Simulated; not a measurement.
## BaTiO3: single-point calculation

BaTiO3 (5 atoms in the cell), computed with DFT, r2SCAN, PAW, plane waves, scalar-relativistic, spin-polarised.

The structure derives from an entry of the Crystallography Open Database. It belongs to a series of runs on one base structure; here: total moment fixed at 0 μB. Figures and captions count atoms from 1; the log counts them from 0 in places.

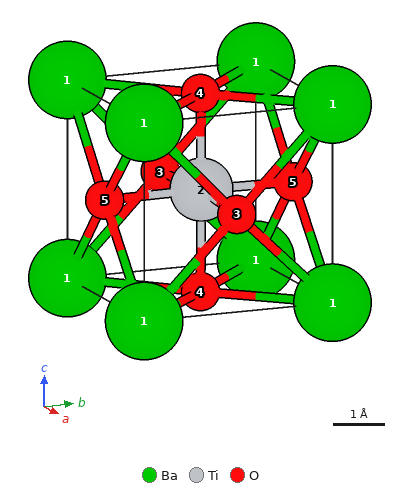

The structure as given in the input (ball-and-stick view of the cell of the calculation, seen slightly off an axis; atoms are numbered from 1 in the order of the input).

Results in brief:

| quantity | value |
| --- | --- |
| outcome | converged |
| space group (tolerance 0.01 Å) | Amm2 (38) |
| electrons treated | 40 |
| free energy | −10183.7947 eV |
| Fermi energy | 11.097 eV |
| net moment of the cell | 0.00 μB |
| integrated absolute moment | 0.00 μB |
| pressure | −1.31 GPa |
| largest force (length of the vector) | 0.225 eV/Å |
| hardware | 2 threads of an Arm (aarch64) CPU, shared host |
| wall time | 9.9 s (CPU time 19 s) |
| peak memory | 0.5 GiB |

Remarks:

The program warns: the SCF threshold is looser than advised for the printed stress.

Input file:
```yaml
crystal:
  lattice:
    - [3.9841, 0.0, 0.0]
    - [0.0, 2.83705, 2.8458]
    - [0.0, -2.83705, 2.8458]
  atoms:
    - { symbol: Ba, position: [0.0, 0.0, 0.0] }
    - { symbol: Ti, position: [0.5, 0.5079, 0.5079] }
    - { symbol: O, position: [0.0, 0.4921, 0.4921] }
    - { symbol: O, position: [0.5, 0.50251, 0.99371] }
    - { symbol: O, position: [0.5, 0.99371, 0.50251] }
magnetization:
  spin_polarized: true
  initial_magnetization: 0
  spin_locking: { lock_magnetization: hard }
hamiltonian:
  xc: r2scan
  pseudopotentials: { kind: paw }
basis:
  ecutwfc: 500
kpoints:
  mp_grid: { grid: [6, 6, 6] }
scf:
  occupations: { method: fermi_dirac, width: 0.1 }
  lower_state_search: "off"
  max_iter: 150
output:
  forces: true
  stress: true
```

What the program printed:
```
Warning: output.stress: scf.convergence.dr2_threshold = 1e-7 eV (the SCF's general default) is looser than the 5e-10 eV advised for a printed stress (1e-10 eV for each atom of the cell: 5). What an SCF threshold leaves in a stress goes as its square root, and in the free energy as the threshold itself, and one threshold admits the most on a small cell: of the crystals measured, under no hybrid functional and no lock of the moments, on runs that ended without the residual-converged pass, on stresses that held no estimate of that error, the worst erred by over 100 MPa in a component at 1e-7 eV an atom and by under 5 at 1e-10. Set scf.convergence.dr2_threshold to 5e-10 eV or tighter. The threshold is an SCF's pass mark: one that does not reach it within its budget of iterations ends unconverged, or closes short of it on a stop that the run arms, and scf.convergence.dr2_threshold's page says what that costs each kind of run
Engine: dft, aarch64-unknown-linux-gnu
Pseudopotentials: kind: paw
Pseudopotential: Ba, paw, valence charge 10, recommended cutoff 500 eV (meta_gga), Ba.paw
Pseudopotential: Ti, paw, valence charge 12, recommended cutoff 500 eV (meta_gga), Ti.paw
Pseudopotential: O, paw, valence charge 6, recommended cutoff 500 eV (meta_gga), O.paw
Functional definition: r2SCAN
  parameter k0 = 0.174
  parameter k1 = 0.065
  parameter a1 = 4.9479
  exchange = r2scan_x(k0 = k0, k1 = k1, a1 = a1)
  correlation = r2scan_c
Crystal: 5 atoms, lattice volume = 64.333 Å³
Basis set: ecut = 500 eV, 1639 PW (Γ), exchange–correlation on 120×120×120 points (64 copies of the dense FFT grid, shifted against one another)
Bands: 25, of which v1, the nominal top of the filled ones, is band 20 counted from 1 (19 counted from 0)
Symmetry: 4 space group operations
Space group: Amm2 (ITA 38), of the structure as read, at distance tolerance 4.0e-5 Å
k-points: 52 of 216 (time reversal used)
Non-local potential: Ba, projectors of the file, l = 0: 3, l = 1: 2, l = 2: 2, l = 3: 2
Non-local potential: Ti, projectors of the file, l = 0: 3, l = 1: 2, l = 2: 3, l = 3: 1
Non-local potential: O, projectors of the file, l = 0: 2, l = 1: 2, l = 2: 1
PAW form: soft (Blöchl's): semilocal exchange-correlation on the pseudo side does not see the compensation charge
PAW frozen core: Ba, regenerated for the run's functional (the file was generated under x = pbe(κ = 0.804, μ = 0.2195149727645171), c = pbe(β = 0.06672455060314922))
PAW frozen core: Ti, regenerated for the run's functional (the file was generated under x = pbe(κ = 0.804, μ = 0.2195149727645171), c = pbe(β = 0.06672455060314922))
PAW frozen core: O, regenerated for the run's functional (the file was generated under x = pbe(κ = 0.804, μ = 0.2195149727645171), c = pbe(β = 0.06672455060314922))
PAW one-centre angular grid: Ba, 302 points (default); XC on 160 Gauss nodes
PAW one-centre angular grid: Ti, 590 points (default); XC on 160 Gauss nodes
PAW one-centre angular grid: O, 302 points (default); XC on 160 Gauss nodes
Initial density: superposition of atomic densities (chi_scale 0.1, normalization cell, long waves kept (reshape's long-wave potential 0.00 eV rms))
Initial wavefunctions: pseudopotential atomic-orbital guess
Functional: x = r2scan, c = r2scan; τ floored in thin density (d = 2e-4 eV/Å³)
SCF iter   1: F=—  HF=-10183.746063 eV  |F-HF|=—  |Δ(HF+E_count)|=         —  Δρ=2.81e-2 (↑2.81e-2 ↓2.81e-2)  dr2=2.51e0  dr2_τ=5.97e-2  dr2_m=0.00e0  M=0.000 μB ∫|m|=0.000 μB  β_m=0.30  ethr=3.10e-3  ⟨swp⟩=6.2  Hψ=6567  notcnv=0
preconditioner: auto → Resta (q_TF=auto, 2.521 Å⁻¹)  ε∞=5.1  [insulator: Δε(μ)=3.098 eV  Ē_g=12.526 eV  σ=0.100 eV  W_gap=1.00  n_scr=18 (ndim 8)  ℏωp=25.4 eV  f_vac=0.000  D(μ)=0.00/eV (n_scr^D=0)  ε∞_Penn≈5.1]
spin=Collinear: Resta preconditioning applied to the charge; magnetization (m = ρ↑ − ρ↓) channel mixes plain (no charge-response kernel on spin).
SCF iter   2: F=—  HF=-10183.817642 eV  |F-HF|=—  |Δ(HF+E_count)|=   7.16e-2  Δρ=1.87e-2 (↑1.87e-2 ↓1.87e-2)  dr2=9.51e-1  dr2_τ=9.77e-3  dr2_m=0.00e0  M=0.000 μB ∫|m|=0.000 μB  β_m=0.50  ethr=3.10e-3  ⟨swp⟩=3.4  Hψ=2827  notcnv=0  defer=26
SCF iter   3: F=—  HF=-10183.790701 eV  |F-HF|=—  |Δ(HF+E_count)|=   2.69e-2  Δρ=6.04e-3 (↑6.04e-3 ↓6.04e-3)  dr2=8.86e-2  dr2_τ=1.74e-3  dr2_m=0.00e0  M=0.000 μB ∫|m|=0.000 μB  β_m=0.66  ethr=2.38e-3  ⟨swp⟩=3.3  Hψ=2651  notcnv=0  defer=26
SCF iter   4: F=—  HF=-10183.793817 eV  |F-HF|=—  |Δ(HF+E_count)|=   3.12e-3  Δρ=1.35e-3 (↑1.35e-3 ↓1.35e-3)  dr2=4.58e-3  dr2_τ=1.42e-4  dr2_m=0.00e0  M=0.000 μB ∫|m|=0.000 μB  β_m=0.74  ethr=2.22e-4  ⟨swp⟩=2.3  Hψ=2511  notcnv=0  defer=19
SCF iter   5: F=—  HF=-10183.794590 eV  |F-HF|=—  |Δ(HF+E_count)|=   7.72e-4  Δρ=4.80e-4 (↑4.80e-4 ↓4.80e-4)  dr2=5.86e-4  dr2_τ=6.83e-6  dr2_m=0.00e0  M=0.000 μB ∫|m|=0.000 μB  β_m=0.87  ethr=1.15e-5  ⟨swp⟩=2.0  Hψ=2025  notcnv=0  defer=19
SCF iter   6: F=—  HF=-10183.794764 eV  |F-HF|=—  |Δ(HF+E_count)|=   1.75e-4  Δρ=3.60e-4 (↑3.60e-4 ↓3.60e-4)  dr2=3.57e-4  dr2_τ=6.93e-6  dr2_m=0.00e0  M=0.000 μB ∫|m|=0.000 μB  β_m=0.75  ethr=1.47e-6  ⟨swp⟩=2.2  Hψ=2207  notcnv=0  defer=17
SCF iter   7: F=—  HF=-10183.794717 eV  |F-HF|=—  |Δ(HF+E_count)|=   4.70e-5  Δρ=1.33e-4 (↑1.33e-4 ↓1.33e-4)  dr2=4.99e-5  dr2_τ=3.17e-7  dr2_m=0.00e0  M=0.000 μB ∫|m|=0.000 μB  β_m=0.83  ethr=8.92e-7  ⟨swp⟩=1.3  Hψ=1305  notcnv=0  defer=17
SCF iter   8: F=—  HF=-10183.794709 eV  |F-HF|=—  |Δ(HF+E_count)|=   8.57e-6  Δρ=3.29e-5 (↑3.29e-5 ↓3.29e-5)  dr2=2.62e-6  dr2_τ=1.03e-7  dr2_m=0.00e0  M=0.000 μB ∫|m|=0.000 μB  β_m=0.72  ethr=1.25e-7  ⟨swp⟩=2.5  Hψ=2030  notcnv=0  defer=17
SCF iter   9: F=—  HF=-10183.794709 eV  |F-HF|=—  |Δ(HF+E_count)|=   2.92e-7  Δρ=8.13e-6 (↑8.13e-6 ↓8.13e-6)  dr2=1.72e-7  dr2_τ=1.78e-9  dr2_m=0.00e0  M=0.000 μB ∫|m|=0.000 μB  β_m=0.86  ethr=6.55e-9  ⟨swp⟩=2.0  Hψ=1878  notcnv=0  defer=17
SCF iter  10: F=-10183.794709 eV  HF=-10183.794709 eV  |F-HF|=7.82e-10  |Δ(HF+E_count)|=   1.14e-8  Δρ=8.97e-7 (↑8.97e-7 ↓8.97e-7)  dr2=1.67e-9  dr2_τ=3.43e-11  dr2_m=0.00e0  M=0.000 μB ∫|m|=0.000 μB  ethr=2.50e-10  ⟨swp⟩=3.9  Hψ=3853  notcnv=0
SCF 1 converged in 10 iterations: F = -10183.794709 eV  dr2 = 1.67e-9
  greatest PAW one-centre occupation: 0.999 electrons in one spin orbital (limit 2), on the Ti atom at site 1 (counted from 0), in its partial waves of l = 0
```

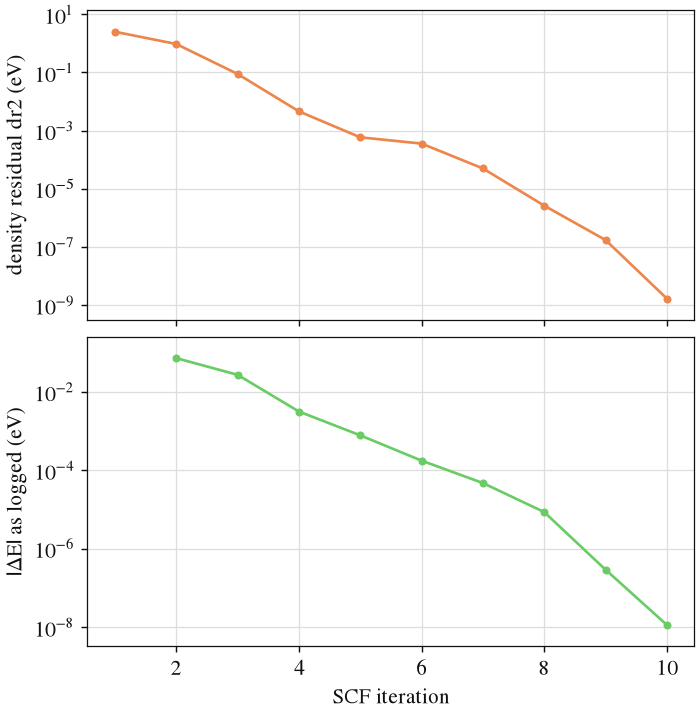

Convergence of the self-consistent field: density residual dr2 and size of the energy change against the SCF iteration. The residual falls at every step.

```
SCF converged after 10 iterations
Stability checked in part: among states of this total moment the steps that led to this state did not find it unstable. No probe was made; neither looks for a lower state of another moment (fixed_total_moment; see scf.lower_state_search)
Magnetization: 0.0000 μB (20.0000 up, 20.0000 down)
Absolute magnetization: 0.0000 μB (∫|ρ↑−ρ↓|)
Spin contamination: 0.0000 ħ² per cell (⟨S²⟩ above its minimum at these occupations)
Per-site moments (μB) at R_I (Å): [(0.0, 1.1553449985), (0.0, 0.8052931492784361), (0.0, 0.8225574902691973), (0.0, 0.8052931492784361), (0.0, 0.8052931492784361)]
Free energy (F): -10183.794709 eV
Harris-Foulkes:  -10183.794709 eV  (|F-HF|=7.82e-10)
Internal energy: -10183.794703 eV  (E = F + TS)
E sigma→0 (E₀):  -10183.794706 eV
Entropy (-TS):   -0.000005 eV (-0.001 meV/atom)
Fermi energy:    11.096985 (↑ 11.096985, ↓ 11.096985) eV
--- Per-component energies (eV) ---
  E_band       = -175.893733
  E_kinetic    = 973.141052
  E_local      = -2098.483207  (includes V_loc(G=0)·N_el)
  E_nonlocal   = 199.328132
  E_hartree    = 819.031794
  E_xc         = -475.246199
  E_vxc        = -604.113161  (∫ρ·V_xc dr)
  E_paw        = -6784.783333  (= ΣΔE_a)
  E_vpaw       = -320.578728  (= ΣTr[D̂ρ^β])
  E_aug_tail   = 0.003098  (compensation charges beyond the density's cutoff)
  E_vtau       = 36.744860  (kinetic-family band-sum trace: ∫τ·v_τ [+ j·A + Jᵃ·Aᵃ] dr)
  E_ewald      = -2816.507178
  E_core_change = -0.278864  (= ΣΔE_core)
  E_smearing   = -0.000005  (= −TS)
  E_closure    = -0.000000  (closes the sum)
  Σ components = -10183.794709   (vs F -10183.794709, Δ=0.00e0)
--- Forces (eV/Å), atoms counted from 1 ---
  atom   1  Ba    -0.00000000     0.00000000     0.09248706
  atom   2  Ti    -0.00000000     0.00000000     0.22532163
  atom   3  O     -0.00000000     0.00000000     0.11984192
  atom   4  O     -0.00000000     0.04056616    -0.21878294
  atom   5  O     -0.00000000    -0.04056616    -0.21878294
  max |Σ_I F_I| component: 8.47e-5 eV/Å
--- Stress (GPa, compression-positive) ---
       -0.599825       0.000000       0.000000
        0.000000      -1.287827      -0.000000
        0.000000      -0.000000      -2.033694
  P = ⅓ Tr σ = -1.3071 GPa (-13.071 kbar)
```

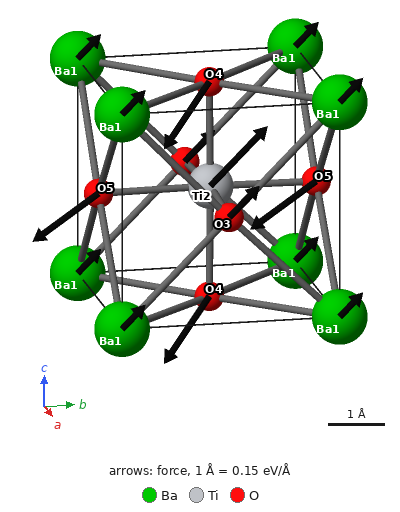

Forces on the atoms as black arrows (ball-and-stick view of the cell of the calculation, seen slightly off an axis; atoms are numbered from 1 in the order of the input). The largest act on Ti2 (0.23 eV/Å); O4, O5 (0.22 eV/Å); O3 (0.12 eV/Å); Ba1 (0.09 eV/Å). The geometry is not a stationary point of this energy.
